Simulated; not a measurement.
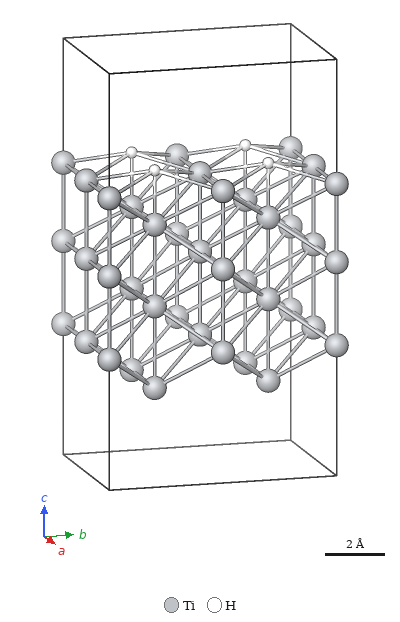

*The structure as given in the input (ball-and-stick view of the 2 × 2 repeat of the cell, with the vacuum cut short, seen slightly off an axis). An atom can appear more than once, as a periodic image.*

**Ti$_{6}$H: single-point calculation**

Ti$_{6}$H (slab, 7 atoms in the cell), computed with DFT, RPBE, plane waves, PAW, no spin polarisation.

The structure derives from an entry of the Crystallography Open Database. Figures and captions count atoms from 1; the log counts them from 0 in places.

## What the program printed
```
Engine: dft, x86_64-unknown-linux-gnu
Pseudopotentials: kind: paw
Pseudopotential: Ti, paw, valence charge 12, recommended cutoff 420 eV (normal), Ti.paw
Pseudopotential: H, paw, valence charge 1, recommended cutoff 420 eV (normal), H.paw
Functional definition: RPBE
  parameter kappa = 0.804
  parameter beta = 0.06672455060314922
  exchange = rpbe_x(kappa = kappa, mu = beta*pi^2/3)
  correlation = pbe_c(beta = beta)
Crystal: 7 atoms, lattice volume = 304.402 Å³
Basis set: ecut = 420 eV, 5995 PW (Γ), exchange–correlation on 60×80×500 points (8 copies of the dense FFT grid, shifted against one another)
Bands: 44, of which v1, the nominal top of the filled ones, is band 37 counted from 1 (36 counted from 0)
Symmetry: 4 space group operations
Space group: Pmm2 (ITA 25), of the structure as read, at distance tolerance 6.7e-5 Å
k-points: 24 of 70
Non-local potential: Ti, projectors of the file, l = 0: 3, l = 1: 2, l = 2: 3, l = 3: 1
Non-local potential: H, projectors of the file, l = 0: 2, l = 1: 1
PAW form: soft (Blöchl's): semilocal exchange-correlation on the pseudo side does not see the compensation charge
PAW frozen core: Ti, regenerated for the run's functional, and the local potential with it (the file was generated under x = pbe(κ = 0.804, μ = 0.2195149727645171), c = pbe(β = 0.06672455060314922))
PAW one-centre angular grid: Ti, 590 points (default); XC on 64 Gauss nodes
PAW one-centre angular grid: H, 110 points (default); XC on 64 Gauss nodes
Initial density: superposition of atomic densities (neutral atoms: chi_scale 0, normalization atom), corrected by the library's trained network
Initial wavefunctions: pseudopotential atomic-orbital guess
Functional: x = rpbe, c = pbe(β = 0.06672455060314922)
SCF iter   1: F=—  HF=-15037.688595 eV  |F-HF|=—  |Δ(HF+E_count)|=         —  Δρ=7.53e-3  dr2=7.06e-1  ethr=1.77e-3  p=0.022 e·Å  D=1.29e-2 V/Å  ΔV_dip=-0.34 eV  dr2_dipole=1.01e-1  V_vac-E_F(+/−)=3.00/3.34 eV  ⟨swp⟩=9.0  Hψ=4999  notcnv=0
efield: sawtooth ramp at fractional position 0.9511 (placed from the atoms, in the widest stretch of the axis that holds none; the zero of the levels goes with the place), width 0.0400; the density the first Hamiltonian is built on has a dipole p = 0.022 e·Å; the dipole correction subtracts the counter field D = 1.29e-2 V/Å, which shifts the + side's vacuum level by -0.34 eV against the − side's; the planar-averaged density in the ramp window peaks in size at 1.5e-5 e/Å³
preconditioner: auto → LDOS  [metal: Δε(μ)=0.035 eV  Ē_g=2.389 eV  σ=0.100 eV  W_gap=0.19  n_scr=42 (ndim 8)  ℏωp=10.6 eV  f_vac=0.584  D(μ)=10.07/eV (n_scr^D=68)  β→1.0]
SCF iter   2: F=—  HF=-15037.659740 eV  |F-HF|=—  |Δ(HF+E_count)|=   2.89e-2  Δρ=3.00e-3  dr2=3.89e-2  ethr=9.67e-4  p=0.009 e·Å  D=5.35e-3 V/Å  ΔV_dip=-0.14 eV  dr2_dipole=7.59e-3  V_vac-E_F(+/−)=2.97/3.11 eV  ⟨swp⟩=2.6  Hψ=1454  notcnv=0  defer=13
SCF iter   3: F=—  HF=-15037.662313 eV  |F-HF|=—  |Δ(HF+E_count)|=   2.57e-3  Δρ=9.04e-4  dr2=5.29e-3  ethr=5.33e-5  p=0.012 e·Å  D=7.30e-3 V/Å  ΔV_dip=-0.19 eV  dr2_dipole=1.86e-4  V_vac-E_F(+/−)=2.95/3.14 eV  ⟨swp⟩=2.5  Hψ=1889  notcnv=0  defer=13
SCF iter   4: F=—  HF=-15037.662211 eV  |F-HF|=—  |Δ(HF+E_count)|=   1.03e-4  Δρ=3.49e-4  dr2=6.18e-4  ethr=7.25e-6  p=0.014 e·Å  D=8.06e-3 V/Å  ΔV_dip=-0.21 eV  dr2_dipole=3.37e-5  V_vac-E_F(+/−)=2.92/3.13 eV  ⟨swp⟩=2.4  Hψ=1559  notcnv=0  defer=13
SCF iter   5: F=—  HF=-15037.662269 eV  |F-HF|=—  |Δ(HF+E_count)|=   5.82e-5  Δρ=1.63e-4  dr2=2.63e-4  ethr=8.46e-7  p=0.015 e·Å  D=8.87e-3 V/Å  ΔV_dip=-0.23 eV  dr2_dipole=3.81e-7  V_vac-E_F(+/−)=2.89/3.12 eV  ⟨swp⟩=2.4  Hψ=1385  notcnv=0  defer=13
SCF iter   6: F=—  HF=-15037.662264 eV  |F-HF|=—  |Δ(HF+E_count)|=   4.43e-6  Δρ=4.01e-5  dr2=2.08e-5  ethr=3.61e-7  p=0.015 e·Å  D=9.10e-3 V/Å  ΔV_dip=-0.24 eV  dr2_dipole=3.86e-7  V_vac-E_F(+/−)=2.88/3.12 eV  ⟨swp⟩=2.0  Hψ=1145  notcnv=0  defer=13
SCF iter   7: F=—  HF=-15037.662176 eV  |F-HF|=—  |Δ(HF+E_count)|=   8.84e-5  Δρ=2.98e-5  dr2=1.16e-5  ethr=2.86e-8  p=0.016 e·Å  D=9.36e-3 V/Å  ΔV_dip=-0.24 eV  dr2_dipole=2.67e-6  V_vac-E_F(+/−)=2.87/3.12 eV  ⟨swp⟩=2.5  Hψ=1414  notcnv=0  defer=13
SCF iter   8: F=—  HF=-15037.662176 eV  |F-HF|=—  |Δ(HF+E_count)|=   5.82e-9  Δρ=1.23e-5  dr2=2.09e-6  ethr=1.58e-8  p=0.016 e·Å  D=9.43e-3 V/Å  ΔV_dip=-0.25 eV  dr2_dipole=4.08e-7  V_vac-E_F(+/−)=2.87/3.12 eV  ⟨swp⟩=1.9  Hψ=1130  notcnv=0  defer=13
SCF iter   9: F=—  HF=-15037.662176 eV  |F-HF|=—  |Δ(HF+E_count)|=   8.85e-8  Δρ=4.64e-6  dr2=3.52e-7  ethr=2.86e-9  p=0.016 e·Å  D=9.44e-3 V/Å  ΔV_dip=-0.25 eV  dr2_dipole=8.23e-8  V_vac-E_F(+/−)=2.87/3.12 eV  ⟨swp⟩=1.8  Hψ=1136  notcnv=0  defer=13
SCF iter  10: F=-15037.662176 eV  HF=-15037.662176 eV  |F-HF|=2.09e-8  |Δ(HF+E_count)|=   1.31e-8  Δρ=1.39e-6  dr2=2.62e-8  ethr=1.37e-10  p=0.016 e·Å  D=9.44e-3 V/Å  ΔV_dip=-0.25 eV  dr2_dipole=7.58e-9  V_vac-E_F(+/−)=2.87/3.12 eV  ⟨swp⟩=12.2  Hψ=4266  notcnv=0
SCF 1 converged in 10 iterations: F = -15037.662176 eV  dr2 = 2.62e-8
  greatest PAW one-centre occupation: 0.999 electrons in one spin orbital (limit 2), on the Ti atom at site 2 (counted from 0), in its partial waves of l = 0
```

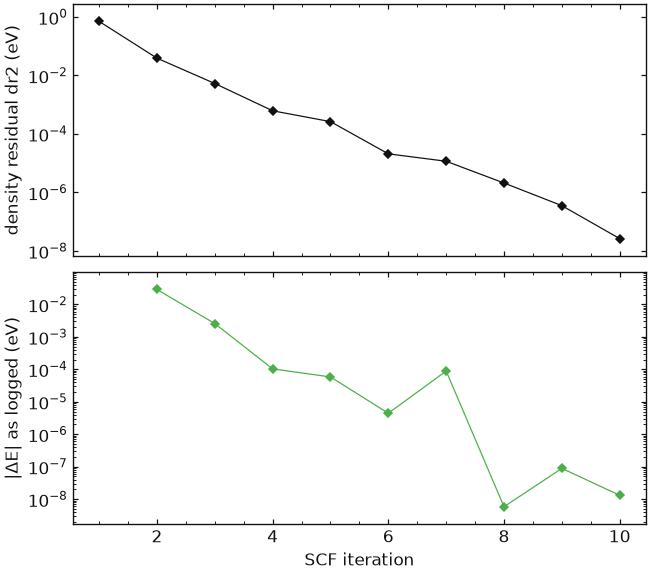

*Convergence of the self-consistent field: density residual dr2 and size of the energy change against the SCF iteration.*

The residual falls at every step.

```
SCF converged after 10 iterations
Free energy (F): -15037.662176 eV
Harris-Foulkes:  -15037.662176 eV  (|F-HF|=2.09e-8)
Internal energy: -15037.608937 eV  (E = F + TS)
E sigma→0 (E₀):  -15037.635557 eV
Entropy (-TS):   -0.053239 eV (-7.606 meV/atom)
Fermi energy:    2.759336 eV
Dipole field:    D = 0.009345 V/Å  (p = 0.015720 e·Å, saw-weighted, corrected)
Work function:   Φ+ = 2.8729 eV   Φ− = 3.1175 eV
Levels:          The Fermi level and band energies are counted from a zero that moves with the ramp; work functions are not
--- Per-component energies (eV) ---
  E_band       = -1710.445773
  E_kinetic    = 1647.385705
  E_local      = -86069.776844  (includes V_loc(G=0)·N_el)
  E_nonlocal   = 47.005133
  E_hartree    = 42215.401756
  E_xc         = -592.946330
  E_vxc        = -740.152768  (∫ρ·V_xc dr)
  E_paw        = -6312.923925  (= ΣΔE_a)
  E_vpaw       = -1025.866781  (= ΣTr[D̂ρ^β])
  E_aug_tail   = -0.000044  (compensation charges beyond the density's cutoff)
  E_efield     = 0.000073  (sawtooth field / dipole correction)
  E_vefield    = 0.127879  (∫n·V_field dr)
  E_ewald      = 34028.559158
  E_core_change = -0.313619  (= ΣΔE_core)
  E_smearing   = -0.053239  (= −TS)
  E_closure    = -0.000000  (closes the sum)
  Σ components = -15037.662176   (vs F -15037.662176, Δ=0.00e0)
--- Forces (eV/Å), atoms counted from 1 ---
  atom   1  Ti    -0.00000000    -0.00000000     0.20149630
  atom   2  Ti     0.00000000    -0.00000000    -0.41096737
  atom   3  Ti    -0.00000000     0.00000000    -0.37947192
  atom   4  Ti     0.00000000    -0.00000000    -0.01592529
  atom   5  Ti     0.00000000     0.00000000     0.05180938
  atom   6  Ti    -0.00000000     0.00000000     0.42804483
  atom   7  H      0.00000000    -0.00000000     0.12508153
  max |Σ_I F_I| component: 6.75e-5 eV/Å
--- Band table (eV; the first three rows and the last of 24) ---
  k-point 0: bands = ["-54.4014", "-54.3204", "-53.9756", "-53.8979", "-53.8501", "-53.7798", "-30.7360", "-30.6918", "-30.6544", "-30.5939", "-30.3418", "-30.3016", "-30.2324", "-30.2195", "-30.1578", "-30.1384", "-30.0788", "-29.9784", "-29.9260", "-29.8856", "-29.8805", "-29.8109", "-29.7914", "-29.7437", "-3.6959", "-2.6017", "-1.1914", "0.1975", "0.4162", "1.0481", "1.1292", "1.3012", "1.9928", "2.4637", "2.6897", "2.7169", "2.9527", "2.9590", "3.1313", "3.3889", "3.6777", "3.7705", "3.8370", "3.8910"]
  k-point 1: bands = ["-54.4004", "-54.3192", "-53.9692", "-53.8964", "-53.8549", "-53.7848", "-30.7515", "-30.6822", "-30.6684", "-30.5830", "-30.3709", "-30.2993", "-30.2351", "-30.2169", "-30.1920", "-30.0877", "-30.0405", "-29.9698", "-29.9528", "-29.8831", "-29.8601", "-29.8178", "-29.8083", "-29.7529", "-3.5140", "-2.4085", "-1.0633", "0.2113", "0.4313", "1.0316", "1.1476", "1.2753", "1.9361", "2.4022", "2.5856", "2.9040", "2.9313", "3.1697", "3.2566", "3.5259", "3.6295", "3.8045", "3.8117", "3.8746"]
  k-point 2: bands = ["-54.3981", "-54.3167", "-53.9516", "-53.8935", "-53.8676", "-53.7970", "-30.7734", "-30.6926", "-30.6746", "-30.5771", "-30.3810", "-30.3005", "-30.2940", "-30.2109", "-30.1550", "-30.0657", "-29.9800", "-29.9611", "-29.9455", "-29.8758", "-29.8586", "-29.8374", "-29.8340", "-29.7762", "-3.0273", "-1.8579", "-0.7196", "0.1807", "0.3752", "0.7806", "0.8510", "1.5217", "2.0200", "2.4149", "2.6009", "2.8275", "3.1697", "3.2826", "3.4506", "3.5845", "3.7548", "3.8097", "3.8810", "3.9188"]
  k-point 23: bands = ["-54.3489", "-54.2675", "-53.8680", "-53.8640", "-53.8292", "-53.7619", "-30.7321", "-30.6918", "-30.6589", "-30.6474", "-30.6111", "-30.5725", "-30.4088", "-30.3942", "-30.2432", "-30.2150", "-30.1411", "-30.1137", "-29.9933", "-29.9827", "-29.9761", "-29.9222", "-29.8850", "-29.8673", "-1.4249", "0.4931", "0.6981", "1.2271", "1.2407", "1.4329", "1.6772", "1.9940", "2.0258", "2.0297", "2.5973", "2.6487", "2.9182", "3.0247", "3.1307", "3.2253", "3.5442", "3.5686", "3.8257", "4.0734"]
```

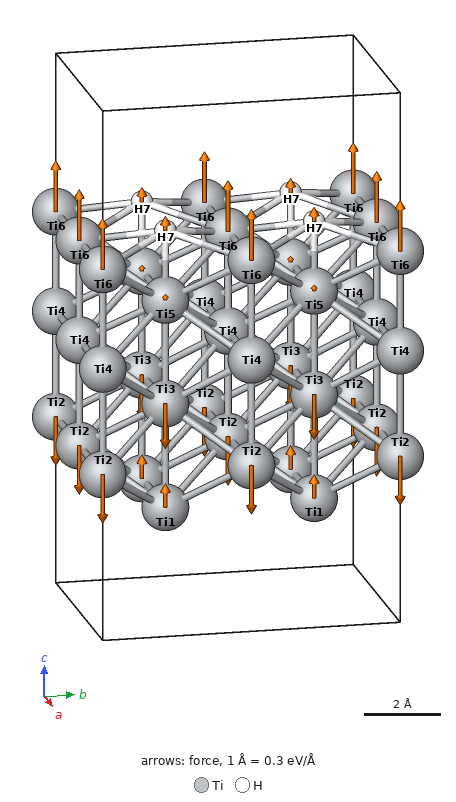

*Forces on the atoms as orange arrows (ball-and-stick view of the 2 × 2 repeat of the cell, with the vacuum cut short, seen slightly off an axis; atoms are numbered from 1 in the order of the input); the smallest are left out.*

The largest act on Ti6 (0.43 eV/Å); Ti2 (0.41 eV/Å); Ti3 (0.38 eV/Å); Ti1 (0.20 eV/Å). The geometry is not a stationary point of this energy.

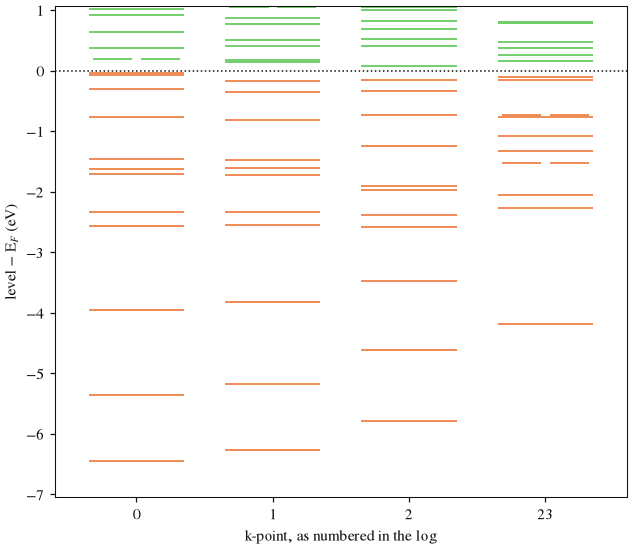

*Kohn–Sham levels near the Fermi level (dotted) at the few k-points that the log prints; levels within 0.02 eV of each other stand side by side.*

The system is metallic on the full mesh.

This output came from the following input.

## Input file
```yaml
crystal:
  lattice:
    - [2.8679135959, 0.0, 0.0]
    - [0.0, 4.0558423031, 0.0]
    - [0.0, 0.0, 26.1697839898]
  atoms:
    - { symbol: Ti, position: [0.5, 0.5, 0.3248020695] }
    - { symbol: Ti, position: [0.0, 0.0, 0.3795964385] }
    - { symbol: Ti, position: [0.5, 0.5, 0.4343908074] }
    - { symbol: Ti, position: [0.0, 0.0, 0.4912724873] }
    - { symbol: Ti, position: [0.5, 0.5, 0.5441663887] }
    - { symbol: Ti, position: [0.0, 0.0, 0.5965162067] }
    - { symbol: H, position: [0.5, 0.5, 0.6173510658] }
basis:
  ecutrho_ratio: 8
kpoints:
  mp_grid: { grid: [10, 7, 1] }
hamiltonian:
  xc: rpbe
scf:
  occupations: { method: gaussian, width: 0.1 }
output:
  forces: true
  eigenvalues: true
efield:
  axis: 3
  dipole_correction: true
  ramp_width: 0.04
```

Launch command:
```bash
dft run input.yaml --threads 2 --pin off --max-ram 5120MiB --backend cpu --events-out ev --progress --plain --runs-dir out
```

## Key numbers

- outcome: converged
- electrons treated: 73
- free energy: −15037.6622 eV
- Fermi energy: 2.759 eV
- gap on the k-point mesh: none (metallic)
- largest force (length of the vector): 0.428 eV/Å
- hardware: 2 threads of Intel Xeon (Granite Rapids), 192 GiB of memory available, shared host
- wall time: 8.7 s (CPU time 17 s)
- peak memory: 0.79 GiB

## Notes

Settings chosen away from the usual ones: hamiltonian.xc set to rpbe (from pbesol); basis.ecutrho_ratio set to 8; basis.ecutwfc removed.
